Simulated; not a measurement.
## SiO2 (P4_2/mnm): ε0 along the axis against volume, fitted and tested on a withheld row

System: SiO2 (P4_2/mnm), 4 O and 2 Si in the cell. From the study “SiO2 (P4_2/mnm): zone-centre modes under pressure”.

Method: DFT LDA, scalar-relativistic, plane waves, PAW; PAW set soft_1. Settings shared by all rows: cutoff 420 eV. The PAW files were made for PBE; the program adapts parts of them to the functional of the run, but their partial waves stay those of PBE, an approximation that was not tested in this session. Only the zone centre was solved, so an instability at another wavevector cannot show here.

Each row is one cell with its response, relaxed at fixed volume as far as symmetry leaves anything free; energies are extrapolated to zero smearing, and E0 is that at rest; the axis is the Cartesian z axis of the cell; shape and atoms are relaxed in each cell where symmetry leaves them free.

Computed values, one withheld:

| volume (Å³/atom) | ε0 along the axis |
| --- | --- |
| 6.8915 | 7.972 |
| 7.0447 | 8.194 |
| 7.1978 | ? |
| 7.351 | 8.630 |
| 7.5041 | 8.838 |
| 7.5807 | 8.937 |
| 7.6573 | 9.032 |
| 7.8104 | 9.208 |
| 7.9636 | 9.358 |
| 8.1167 | 9.476 |

Q: What ε0 along the axis should the row at volume = 7.1978 Å³/atom hold? Fit a suitable law to the other rows.

**Law.** No simple law fixes how ε0 follows the volume; over a few percent its logarithm is smooth, so a cubic in u = ln(V/7.5807) is fitted. In symbols, ln ε0 = c0 + c1 u + c2 u² + c3 u³.

**Fit.** Least squares on 9 rows gives c0 = 2.1903, c1 = 1.07465, c2 = -2.39149 and c3 = -11.4268.

| volume (Å³/atom) | ln ε0 | computed | fit | computed − fit |
| --- | --- | --- | --- | --- |
| 6.8915 | 2.0759 | 7.972 | 7.9728 | -0.0008 |
| 7.0447 | 2.1034 | 8.194 | 8.1919 | 0.0021 |
| 7.351 | 2.1552 | 8.630 | 8.6305 | -0.0005 |
| 7.5041 | 2.1791 | 8.838 | 8.8388 | -0.0008 |
| 7.5807 | 2.1902 | 8.937 | 8.9379 | -0.0009 |
| 7.6573 | 2.2008 | 9.032 | 9.0327 | -0.0007 |
| 7.8104 | 2.2201 | 9.208 | 9.2068 | 0.0012 |
| 7.9636 | 2.2362 | 9.358 | 9.3566 | 0.0014 |
| 8.1167 | 2.2488 | 9.476 | 9.4774 | -0.0014 |

At u = 0 the slope d ln ε0 / d ln V is 1.07, so ε0 rises as the cell expands.

**Prediction.** At volume = 7.1978 Å³/atom, the fit gives ln ε0 = 2.1298, so the law predicts 8.4129. The computed value is 8.414, 0.0011 above the prediction (under 0.1 % of it). The row lies between fitted rows, so this is an interpolation.

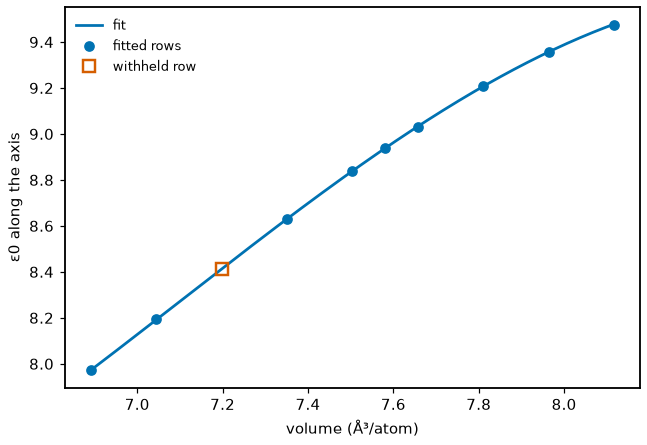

The rows, the fitted law and the withheld row.

Measured cost of this study's runs, whether or not they are used above (LDA, SiO2, 6 atoms, cutoff 420 eV), all on 4 threads of Intel Xeon 6975P-C (Granite Rapids), shared host:

| run | k-mesh | runs | wall time |
| --- | --- | --- | --- |
| cell relaxation | 6×6×8 | 2 | 2.2 to 2.4 s each |
| cell relaxation | 8×8×8 | 10 | 2.4 to 4.7 s each |
| DFPT phonons and Raman tensors | 8×8×8 | 1 | 57 s |
| DFPT phonons | 8×8×8 | 9 | 21 to 28 s each |

[Hosts, paths, dates, database ids (printed as entryN), source tags and the programs' standing remarks are cut or masked in the printed files.]
